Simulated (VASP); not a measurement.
# Which native defect does ZrC form most easily?, part 3 of 6

Aim: formation energies of the vacancies and antisites of ZrC, in the two limits of its composition. The start is a cell from a database of measured crystal structures.

VASP 6.6.1, plane waves and PAW; the level of theory is named at each step.

So far. Step 2 (Relaxing the host crystal): The run ended after 3 ionic steps, 0.026 eV below its first step, once forces and stress met EDIFFG = -0.02. Step 3 (The supercell without the defect): The host is treated as a metal, as its relaxation found a gap under 0.3 eV or none, and only the neutral defect is run.

The database entry behind the starting cell differs from later determinations by our own check (an axis about 0.7 % long against later determinations), so it need not match the best structure at ambient conditions.

## (4) Reference C

This step: PBEsol; plane waves and PAW (C) (VASP 6.6.1).

System of this step: C. Symmetry: Fd-3m, No. 227, cubic system. The conventional cell has a = 3.570 Å, b = 3.570 Å, c = 3.570 Å, α = 90.00°, β = 90.00°, γ = 90.00°. Nearest to C lie 4 C at 1.55 Å.

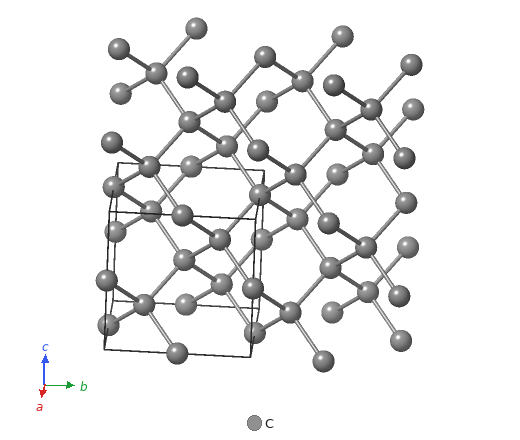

The cell of this step (carbon grey). 1×2×2 conventional cells are drawn. Some periodic images of atoms are drawn too.

The reference for C is its crystal, relaxed at the cutoff of the large cell.

INCAR

```
SYSTEM = C
PREC = Normal
ENCUT = 400
EDIFF = 1E-05
NELM = 120
ISMEAR = 0
SIGMA = 0.1
LREAL = Auto
ALGO = Fast
GGA = PS
NBANDS = 10
LORBIT = 11
LWAVE = .FALSE.
LCHARG = .FALSE.
KPAR = 8
IBRION = 2
NSW = 25
ISIF = 3
EDIFFG = -0.02
POTIM = 0.4
```

POSCAR

```
C
1.0
    0.0000000000      1.7850000000      1.7850000000
    1.7850000000      0.0000000000      1.7850000000
    1.7850000000      1.7850000000      0.0000000000
C
2
Direct
    0.0000000000      0.0000000000      0.0000000000
    0.2500000000      0.2500000000      0.2500000000
```

KPOINTS

```
Automatic mesh
0
Gamma
13 13 13
0 0 0
```

PAW data sets: C (PBE family, release 64).

On the command line:

```sh
> mpirun -np 8 vasp_std
```

The program printed:

```text
[banner, memory and clock lines left out]
running    8 mpi-ranks, on    1 nodes
 distrk:  each k-point on    1 cores,    8 groups
 distr:  one band on    1 cores,    1 groups

 POSCAR found type information on POSCAR C
 POSCAR found :  1 types and       2 ions
 [... a notice as in an earlier step ...]

|                                                                             |
|               ----> ADVICE to this user running VASP <----                  |
|                                                                             |
|     You have a (more or less) 'small supercell' and for smaller cells       |
|     it is recommended to use the reciprocal-space projection scheme!        |
|     The real-space optimization is not efficient for small cells and it     |
|     is also less accurate ...                                               |
|     Therefore, set LREAL=.FALSE. in the INCAR file.                         |
|                                                                             |

 [... a notice as in an earlier step ...]

 LDA part: xc-table for (Slater+PW92), standard interpolation
 POSCAR, INCAR and KPOINTS ok, starting setup
 FFT: planning ... GRIDC
 FFT: planning ... GRID_SOFT
 FFT: planning ... GRID
 WAVECAR not read
 entering main loop
       N       E                     dE             d eps       ncg     rms          rms(c)
DAV:   1    -0.443189789703E+01   -0.44319E+01   -0.41853E+03  1754   0.636E+02
DAV:   2    -0.196317558377E+02   -0.15200E+02   -0.14511E+02  2296   0.107E+02
DAV:   3    -0.199059194077E+02   -0.27416E+00   -0.27373E+00  1984   0.113E+01
DAV:   4    -0.199063794862E+02   -0.46008E-03   -0.46006E-03  1818   0.543E-01
DAV:   5    -0.199063799242E+02   -0.43798E-06   -0.43800E-06  1912   0.162E-02    0.562E+00
RMM:   6    -0.194256565575E+02    0.48072E+00   -0.17913E-01  1680   0.309E+00    0.332E+00
RMM:   7    -0.192567879253E+02    0.16887E+00   -0.25611E-01  1680   0.388E+00    0.685E-01
RMM:   8    -0.192575596370E+02   -0.77171E-03   -0.77494E-03  1680   0.902E-01    0.602E-02
RMM:   9    -0.192576196239E+02   -0.59987E-04   -0.60963E-04  1674   0.234E-01    0.245E-02
RMM:  10    -0.192576291606E+02   -0.95367E-05   -0.63049E-05  1651   0.654E-02
   1 F= -.19257629E+02 E0= -.19257629E+02  d E =-.192576E+02
 curvature:   0.00 expect dE= 0.000E+00 dE for cont linesearch  0.000E+00
 trial: gam= 0.00000 g(F)=  0.109E-43 g(S)=  0.258E-01 ort = 0.000E+00 (trialstep = 0.100E+01)
 search vector abs. value=  0.258E-01
 bond charge predicted
       N       E                     dE             d eps       ncg     rms          rms(c)
DAV:   1    -0.192651555932E+02   -0.75360E-02   -0.40444E-01  1862   0.552E+00    0.588E-01
RMM:   2    -0.192603214301E+02    0.48342E-02   -0.40645E-03  1680   0.564E-01    0.324E-01
RMM:   3    -0.192583616650E+02    0.19598E-02   -0.24195E-03  1680   0.386E-01    0.334E-02
RMM:   4    -0.192583660544E+02   -0.43894E-05   -0.97465E-05  1669   0.105E-01
   2 F= -.19258366E+02 E0= -.19258366E+02  d E =-.736894E-03
 trial-energy change:   -0.000737  1 .order   -0.000151   -0.025811    0.025509
 step:   0.5200(harm=  0.5029)  dis= 0.00000  next Energy=   -19.264423 (dE=-0.679E-02)
 bond charge predicted
       N       E                     dE             d eps       ncg     rms          rms(c)
DAV:   1    -0.192659892312E+02   -0.76276E-02   -0.91460E-02  1790   0.260E+00    0.280E-01
RMM:   2    -0.192649071294E+02    0.10821E-02   -0.89370E-04  1680   0.262E-01    0.155E-01
RMM:   3    -0.192644698939E+02    0.43724E-03   -0.54436E-04  1680   0.182E-01    0.137E-02
RMM:   4    -0.192644702260E+02   -0.33216E-06   -0.22079E-05  1508   0.499E-02
   3 F= -.19264470E+02 E0= -.19264470E+02  d E =-.684107E-02
 curvature:  -0.25 expect dE=-0.827E-07 dE for cont linesearch -0.827E-07
 trial: gam=-0.00356 g(F)=  0.119E-43 g(S)=  0.329E-06 ort = 0.922E-04 (trialstep = 0.904E+00)
 search vector abs. value=  0.104E-09
 reached required accuracy - stopping structural energy minimisation
```

Elapsed: 2 s, on 8 MPI ranks of AMD EPYC 7R43, shared host; peak memory 0.58 GiB.

Parts of OUTCAR (step 4):

```text
  LATTYP: Found a face centered cubic cell.
 ALAT       =     3.5700000000

 Subroutine GETGRP returns: Found 48 space group operations
 (whereof 24 operations were pure point group operations)

The static configuration has the point symmetry T_d .
 The point group associated with its full space group is O_h .

 Found     84 irreducible k-points:

   k-points           NKPTS =     84   k-points in BZ     NKDIM =     84   number of bands    NBANDS=     10

   dimension x,y,z NGX =    12 NGY =   12 NGZ =   12
   dimension x,y,z NGXF=    24 NGYF=   24 NGZF=   24

   ENCUT  =  400.0 eV  29.40 Ry    5.42 a.u.   4.12  4.12  4.12*2*pi/ulx,y,z

   NELECT =       8.0000    total number of electrons

 E-fermi :  10.4670

 k-point     1 :       0.0000    0.0000    0.0000
  band No.  band energies     occupation
      1     -11.7974      2.00000
      2       9.9826      2.00000
      3       9.9837      2.00000
      4       9.9837      2.00000
      5      15.5671      0.00000
      6      15.5689      0.00000
      7      15.5689      0.00000
      8      23.7255      0.00000
      9      29.1484      0.00000
    ...

 k-point     2 :       0.0769    0.0000    0.0000
  band No.  band energies     occupation
      1     -11.6311      2.00000
      2       8.8889      2.00000
      3       9.6931      2.00000
      4       9.6941      2.00000
      5      15.9442      0.00000
      6      15.9458      0.00000
      7      16.2124      0.00000
      8      23.8522      0.00000
      9      29.4344      0.00000
    ...

  Total       -0.0023845     -0.0023845     -0.0023845     -0.0000000     -0.0000000      0.0000000
  in kB       -0.3427110     -0.3427110     -0.3427110     -0.0000000     -0.0000000      0.0000000
  external PRESSURE =      -0.3427110 kB  Pullay stress =       0.0000000 kB

  energy-cutoff  :      400.00
  volume of cell :       11.15
      direct lattice vectors                 reciprocal lattice vectors
     0.000000000  1.773039195  1.773039195    -0.282001662  0.282001662  0.282001662
     1.773039195  0.000000000  1.773039195     0.282001662 -0.282001662  0.282001662
     1.773039195  1.773039195 -0.000000000     0.282001662  0.282001662 -0.282001662

 POSITION                                       TOTAL-FORCE (eV/Angst)
 -----------------------------------------------------------------------------------
      0.00000      0.00000      0.00000         0.000000      0.000000      0.000000
      0.88652      0.88652      0.88652        -0.000000     -0.000000     -0.000000
 -----------------------------------------------------------------------------------
    total drift:                                0.000000     -0.000000     -0.000000

  FREE ENERGIE OF THE ION-ELECTRON SYSTEM (eV)
  ---------------------------------------------------
  free  energy   TOTEN  =       -19.2644702260 eV

  energy  without entropy=      -19.2644702260  energy(sigma->0) =      -19.26447023

 total charge
# of ion       s       p       d       tot
------------------------------------------
    1        0.830   1.765   0.000   2.595
    2        0.830   1.765   0.000   2.595
--------------------------------------------------
tot          1.660   3.530   0.000   5.189

[... 1 part as in an earlier step ...]

[... 7 further parts left out ...]
```

CONTCAR:

```
C
   1.00000000000000
     0.0000000000000000    1.7730391951186264    1.7730391951186264
     1.7730391951186264    0.0000000000000000    1.7730391951186264
     1.7730391951186264    1.7730391951186264   -0.0000000000000000
  C
     2
Direct
     0.0000000000000000    0.0000000000000000    0.0000000000000000
     0.2500000000000000    0.2500000000000000    0.2500000000000000
```

The gap is read on the k-mesh alone, so it is an upper bound where the band edges lie off the mesh.

Relaxation path:

```csv
step,energy less that of the first step (eV),largest force (eV/Å),pressure (GPa),volume (Å³)
1,0.0000,0.0000,-9.41,11.37
2,-0.0007,0.0000,9.66,10.94
3,-0.0068,0.0000,-0.03,11.15
```

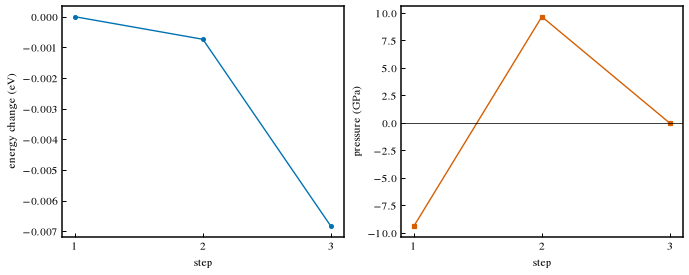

Energy and pressure along the relaxation.

```csv
"conventional cell, symmetrised",before,after,change
a (Å),3.570,3.546,-0.7 %
b (Å),3.570,3.546,-0.7 %
c (Å),3.570,3.546,-0.7 %
volume (Å³/atom),5.69,5.57,-2.0 %
```

Final coordinates:

```xyz
2
Lattice="0.0000 1.7730 1.7730 1.7730 0.0000 1.7730 1.7730 1.7730 0.0000" Properties=species:S:1:pos:R:3 pbc="T T T"
C     0.0000    0.0000    0.0000
C     0.8865    0.8865    0.8865
```

This step gave:

```
electronic cycles              : 18
electrons                      : 8
free energy (TOTEN)            : -19.26 eV
Fermi energy                   : 10.47 eV
metallic                       : no
gap on the k-mesh              : 4.030 eV
least direct gap on the k-mesh : 5.583 eV
```

The run ended after 3 ionic steps, 0.007 eV below its first step, once forces and stress met EDIFFG = -0.02.

Energy at zero smearing: -19.26447 eV.

## (5) Reference Zr

This step: PBEsol; plane waves and PAW (Zr_sv) (VASP 6.6.1).

System of this step: Zr. Symmetry: P6_3/mmc, No. 194, hexagonal system. Conventional cell: a = 3.230 Å, b = 3.230 Å, c = 5.145 Å, α = 90.00°, β = 90.00°, γ = 120.00°. Zr has 12 Zr at 3.18 to 3.23 Å nearest.

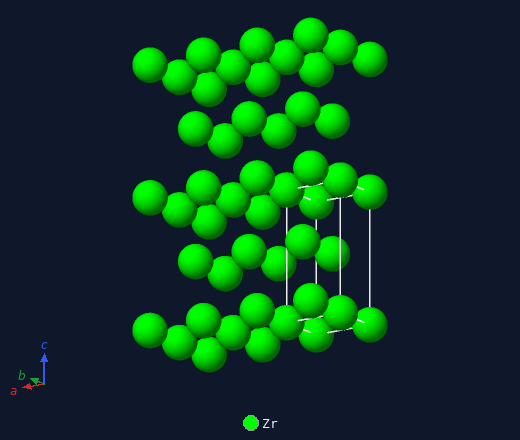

The cell of this step (zirconium green). 3×2×2 cells are drawn. Some periodic images of atoms are drawn too.

The reference for Zr is its crystal, relaxed at the cutoff of the large cell.

INCAR, as its differences from that of step 4:

```diff
@@ -1,2 +1,2 @@
-SYSTEM = C
+SYSTEM = Zr
 PREC = Normal
@@ -5,3 +5,3 @@
 NELM = 120
-ISMEAR = 0
+ISMEAR = 1
 SIGMA = 0.1
@@ -10,3 +10,4 @@
 GGA = PS
-NBANDS = 10
+NBANDS = 18
+LASPH = .TRUE.
 LORBIT = 11
```

POSCAR

```
Zr
1.0
    3.2300000000      0.0000000000      0.0000000000
   -1.6150000000      2.7972620542      0.0000000000
    0.0000000000      0.0000000000      5.1453900000
Zr
2
Direct
    0.0000000000      0.0000000000      0.0000000000
    0.3333333333      0.6666666667      0.5000000000
```

KPOINTS

```
Automatic mesh
0
Gamma
9 9 5
0 0 0
```

PAW data sets: Zr_sv (PBE family, release 64).

On the command line:

```sh
> mpirun -np 8 vasp_std
```

The program printed:

```text
[banner, memory and clock lines left out]
running    8 mpi-ranks, on    1 nodes
 distrk:  each k-point on    1 cores,    8 groups
 distr:  one band on    1 cores,    1 groups

 POSCAR found type information on POSCAR Zr
 POSCAR found :  1 types and       2 ions
 [... a notice as in an earlier step ...]

 [... a notice as in an earlier step ...]

 [... a notice as in an earlier step ...]

 LDA part: xc-table for (Slater+PW92), standard interpolation
 POSCAR, INCAR and KPOINTS ok, starting setup
 FFT: planning ... GRIDC
 FFT: planning ... GRID_SOFT
 FFT: planning ... GRID
 WAVECAR not read
 entering main loop
       N       E                     dE             d eps       ncg     rms          rms(c)
DAV:   1     0.186887439680E+03    0.18689E+03   -0.11912E+04  1296   0.111E+03
DAV:   2    -0.724009601810E+01   -0.19413E+03   -0.19141E+03  1548   0.343E+02
DAV:   3    -0.187450944447E+02   -0.11505E+02   -0.11386E+02  2300   0.618E+01
DAV:   4    -0.189827523411E+02   -0.23766E+00   -0.23733E+00  1510   0.887E+00
DAV:   5    -0.189908639033E+02   -0.81116E-02   -0.81069E-02  1938   0.112E+00    0.151E+01
RMM:   6    -0.182830540172E+02    0.70781E+00   -0.94212E-01  1329   0.700E+00    0.617E+00
RMM:   7    -0.181333303321E+02    0.14972E+00   -0.96088E-01  1370   0.574E+00    0.120E+00
RMM:   8    -0.181461952877E+02   -0.12865E-01   -0.12234E-01  1511   0.250E+00    0.764E-01
RMM:   9    -0.181495224622E+02   -0.33272E-02   -0.44975E-02  1593   0.132E+00    0.400E-01
RMM:  10    -0.181486150913E+02    0.90737E-03   -0.10882E-02  1450   0.902E-01    0.105E-01
RMM:  11    -0.181488243687E+02   -0.20928E-03   -0.32392E-03  1717   0.349E-01    0.438E-02
RMM:  12    -0.181489166048E+02   -0.92236E-04   -0.87484E-04  1751   0.158E-01    0.318E-02
RMM:  13    -0.181489541004E+02   -0.37496E-04   -0.28979E-04  1621   0.894E-02    0.203E-02
RMM:  14    -0.181489698516E+02   -0.15751E-04   -0.13332E-04  1353   0.577E-02    0.968E-03
RMM:  15    -0.181489768664E+02   -0.70148E-05   -0.58013E-05  1204   0.394E-02
   1 F= -.18148977E+02 E0= -.18148464E+02  d E =-.181490E+02
 curvature:   0.00 expect dE= 0.000E+00 dE for cont linesearch  0.000E+00
 trial: gam= 0.00000 g(F)=  0.610E-47 g(S)=  0.515E-01 ort = 0.000E+00 (trialstep = 0.100E+01)
 search vector abs. value=  0.515E-01
 bond charge predicted
       N       E                     dE             d eps       ncg     rms          rms(c)
DAV:   1    -0.187738741204E+02   -0.62490E+00   -0.20132E+01  1534   0.419E+01    0.817E+00
RMM:   2    -0.181996258003E+02    0.57425E+00   -0.12966E+00  1406   0.102E+01    0.211E+00
RMM:   3    -0.181215575259E+02    0.78068E-01   -0.75854E-01  1451   0.587E+00    0.165E+00
RMM:   4    -0.181494499865E+02   -0.27892E-01   -0.15621E-01  1673   0.208E+00    0.194E-01
RMM:   5    -0.181564567778E+02   -0.70068E-02   -0.50800E-02  1700   0.120E+00    0.347E-01
RMM:   6    -0.181592959885E+02   -0.28392E-02   -0.12845E-02  1667   0.691E-01    0.117E-01
RMM:   7    -0.181596996955E+02   -0.40371E-03   -0.63951E-03  1754   0.431E-01    0.716E-02
RMM:   8    -0.181599151441E+02   -0.21545E-03   -0.20260E-03  1805   0.201E-01    0.456E-02
RMM:   9    -0.181599964828E+02   -0.81339E-04   -0.68033E-04  1770   0.133E-01    0.426E-02
RMM:  10    -0.181600334596E+02   -0.36977E-04   -0.30532E-04  1514   0.848E-02    0.742E-03
RMM:  11    -0.181600516848E+02   -0.18225E-04   -0.14856E-04  1320   0.578E-02    0.792E-03
RMM:  12    -0.181600603705E+02   -0.86857E-05   -0.75219E-05  1186   0.434E-02
   2 F= -.18160060E+02 E0= -.18159582E+02  d E =-.110835E-01
[...]
3 F= -.18165631E+02 E0= -.18164997E+02  d E =-.166536E-01
[...]
4 F= -.18165617E+02 E0= -.18164987E+02  d E =-.166398E-01
[...]
5 F= -.18166289E+02 E0= -.18165736E+02  d E =-.672517E-03
 trial-energy change:   -0.000673  1 .order   -0.000685   -0.000901   -0.000468
 step:   1.9386(harm=  1.9386)  dis= 0.00000  next Energy=   -18.166555 (dE=-0.938E-03)
 bond charge predicted
       N       E                     dE             d eps       ncg     rms          rms(c)
DAV:   1    -0.181698522076E+02   -0.35664E-02   -0.20040E-01  1332   0.385E+00    0.327E-01
RMM:   2    -0.181671142578E+02    0.27379E-02   -0.36381E-03  1400   0.480E-01    0.153E-01
RMM:   3    -0.181664212528E+02    0.69301E-03   -0.20069E-03  1453   0.327E-01    0.235E-02
WARNING in EDDRMM: call to ZHEGV failed, returncode =   8  4     12
RMM:   4    -0.181664746094E+02   -0.53357E-04   -0.55350E-04  1542   0.120E-01    0.104E-02
RMM:   5    -0.181664929008E+02   -0.18291E-04   -0.19328E-04  1192   0.544E-02    0.345E-03
RMM:   6    -0.181664972993E+02   -0.43985E-05   -0.48342E-05  1027   0.239E-02
   6 F= -.18166497E+02 E0= -.18166067E+02  d E =-.880679E-03
 curvature:  -1.02 expect dE=-0.337E-04 dE for cont linesearch -0.154E-05
 trial: gam= 0.00855 g(F)=  0.505E-48 g(S)=  0.330E-04 ort =-0.392E-04 (trialstep = 0.113E+01)
 search vector abs. value=  0.325E-04
 reached required accuracy - stopping structural energy minimisation
```

The job ended after 13 s (8 MPI ranks; peak memory 0.87 GiB).

Parts of OUTCAR (step 5):

```text
   k-points           NKPTS =     36   k-points in BZ     NKDIM =     36   number of bands    NBANDS=     18

   ENCUT  =  400.0 eV  29.40 Ry    5.42 a.u.   5.27  5.27  8.39*2*pi/ulx,y,z

   NELECT =      24.0000    total number of electrons

 E-fermi :   9.2944

 k-point     1 :       0.0000    0.0000    0.0000
  band No.  band energies     occupation
    ...
      6     -16.8759      2.00000
      7     -16.8565      2.00000
      8     -16.8565      2.00000
      9       3.5473      2.00000
     10       6.1334      2.00000
     11      10.1673     -0.00000
     12      10.1673     -0.00000
     13      10.1780     -0.00000
     14      10.4943     -0.00000
     15      10.8638     -0.00000
    ...

  Total        0.0270181      0.0270181      0.0158927      0.0000000     -0.0000000     -0.0000000
  in kB        0.9647576      0.9647576      0.5674932      0.0000000     -0.0000000     -0.0000000
  external PRESSURE =       0.8323361 kB  Pullay stress =       0.0000000 kB

 POSITION                                       TOTAL-FORCE (eV/Angst)
 -----------------------------------------------------------------------------------
      0.00000     -0.00000      0.00000        -0.000000     -0.000000      0.000000
     -0.00000      1.83414      2.56684         0.000000      0.000000     -0.000000
 -----------------------------------------------------------------------------------
    total drift:                                0.000000     -0.000000     -0.000000

  FREE ENERGIE OF THE ION-ELECTRON SYSTEM (eV)
  ---------------------------------------------------
  free  energy   TOTEN  =       -18.1664972993 eV

  energy  without entropy=      -18.1652062007  energy(sigma->0) =      -18.16606693

[... 1 part as in an earlier step ...]

[... 15 further parts left out ...]
```

CONTCAR:

```
Zr
   1.00000000000000
     3.1768274985192120   -0.0000000000000000    0.0000000000000000
    -1.5884137492596060    2.7512133171360396   -0.0000000000000000
    -0.0000000000000000   -0.0000000000000000    5.1336819471047139
  Zr
     2
Direct
     0.0000000000000000    0.0000000000000000    0.0000000000000000
     0.3333333332999970    0.6666666667000030    0.5000000000000000
```

The run keeps the 24 symmetry operations of its start, so it cannot find a distortion of lower symmetry.

The steps of the relaxation:

```csv
step,energy less that of the first step (eV),largest force (eV/Å),pressure (GPa),volume (Å³)
1,0.0000,0.0000,-3.22,46.49
2,-0.0111,0.0000,2.11,44.02
3,-0.0167,0.0000,-0.03,44.91
4,-0.0166,0.0000,0.17,44.87
5,-0.0173,0.0000,0.12,44.87
6,-0.0175,0.0000,0.08,44.87
```

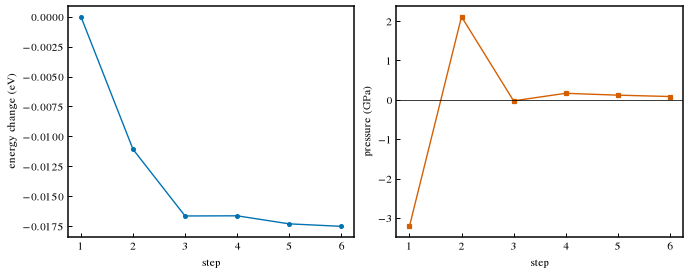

Energy and pressure along the relaxation.

```csv
"conventional cell, symmetrised",before,after,change
a (Å),3.230,3.177,-1.6 %
b (Å),3.230,3.177,-1.6 %
c (Å),5.145,5.134,-0.2 %
volume (Å³/atom),23.24,22.43,-3.5 %
```

Final coordinates:

```xyz
2
Lattice="3.1768 0.0000 0.0000 -1.5884 2.7512 0.0000 0.0000 0.0000 5.1337" Properties=species:S:1:pos:R:3 pbc="T T T"
Zr    0.0000    0.0000    0.0000
Zr    0.0000    1.8341    2.5668
```

This step gave:

```yaml
electronic_cycles: 54
electrons: 24
free_energy_toten: -18.17 eV
energy_at_zero_smearing: -18.17 eV
fermi_energy: 9.294 eV
metallic: yes
```

The run ended after 6 ionic steps, 0.018 eV below its first step, once forces and stress met EDIFFG = -0.02.

Energy at zero smearing: -18.16607 eV.

(Part 3 of 6 ends here.)

[Lines on the potential files, build, host, timing and source positions are cut from VASP's logs without a mark.]

[Logs are printed without paths, hosts, clocks, repeated set-up lines and the standing remarks that a program may print on its own settings, such as how far it seeks lower states.]

[Hosts, paths, dates, database ids (printed as entryN), source tags and the programs' standing remarks are cut or masked in the printed files.]

[Runs that stopped without an error message from VASP are left out.]

[In band tables of VASP the shares of atoms and orbitals are scaled to a sum of 1 inside the atoms' spheres.]
